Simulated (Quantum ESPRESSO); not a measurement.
# How the atoms sit in FeGe

FeGe, cubic, space group P2₁3 (No. 198); a = 4.617 Å. This is the relaxed structure, by PBE with D3(BJ) dispersion in Quantum ESPRESSO.

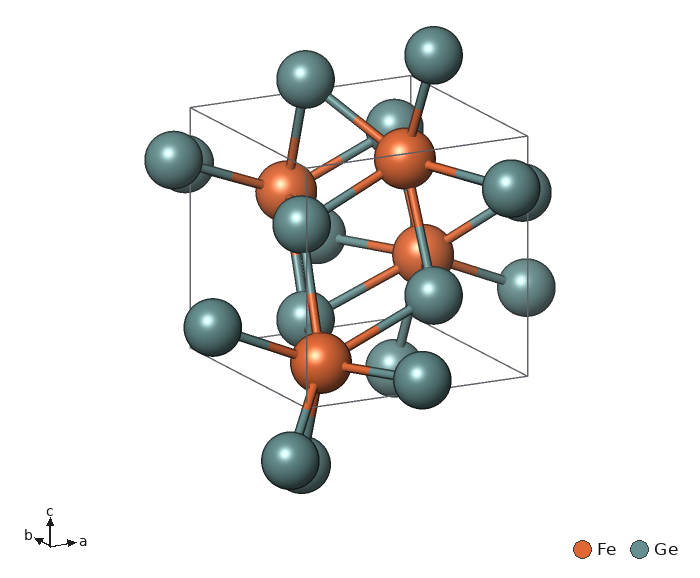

Thin lines mark the conventional cell. Atoms beyond the cell are drawn where they complete the neighbours of those inside.

Around each Fe lie seven Ge, four at 2.35–2.41 Å and three at 2.59 Å. Each Ge is bound to seven Fe. Taken together, the bonds run through the whole crystal in three dimensions.

With 4 formula units in a cell of 98.4 Å³ the density is 8.67 g/cm³.

The run (Quantum ESPRESSO's pw.x, cell relaxation, PBE+D3(BJ), spin-polarised, FeGe, 8 atoms, k-mesh 4×4×4, cutoff 612.3 eV) took 5.5 min on 4 MPI ranks of Arm Neoverse V2, shared host.

[This study's Quantum ESPRESSO runs used version 7.5.]
